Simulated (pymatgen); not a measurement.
# Which form of CaTi₂O₅?

CaTi₂O₅ is shown here in two structures: orthorhombic Pmmn with a = 3.617 Å, b = 11.610 Å and c = 4.898 Å, and orthorhombic Cmcm with a = 3.815 Å, b = 11.100 Å and c = 11.506 Å; both cells were computed by DFT. Both patterns are computed, not measured: kinematic X-ray intensities for Cu Kα radiation (1.5418 Å) from 5° to 50°, with the atoms at rest and neutral spherical atoms. Lines under 1 % of the strongest are left out.

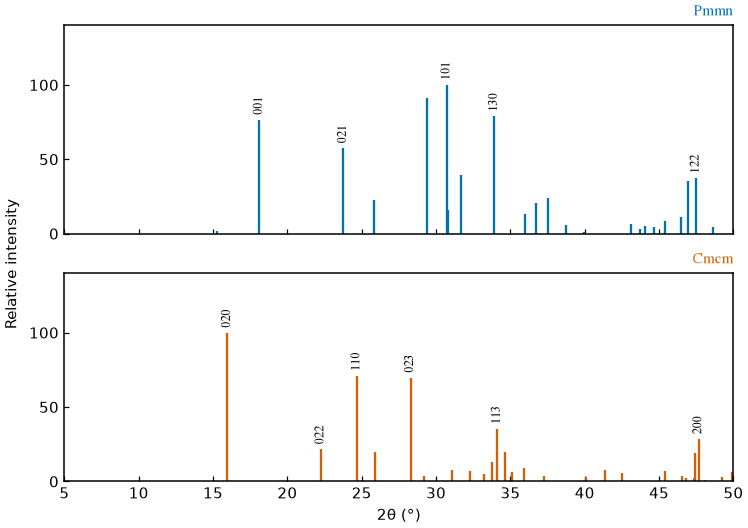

A line at 18.11° (77 %) points to Pmmn: Cmcm has none within 0.6° of it. A line at 15.97° (100 %) points to Cmcm: Pmmn has none within 0.6° of it. The Pmmn form takes 12.9 Å³ an atom, the Cmcm form 15.2 Å³. The simulation doesn't tell which of the two is stable.

Wall times of the underlying runs (pymatgen, X-ray powder pattern, CaTi2O5): 2 runs, 2 to 2.2 s each, on 1 thread of AMD EPYC 7R43 (Zen 3), shared host.
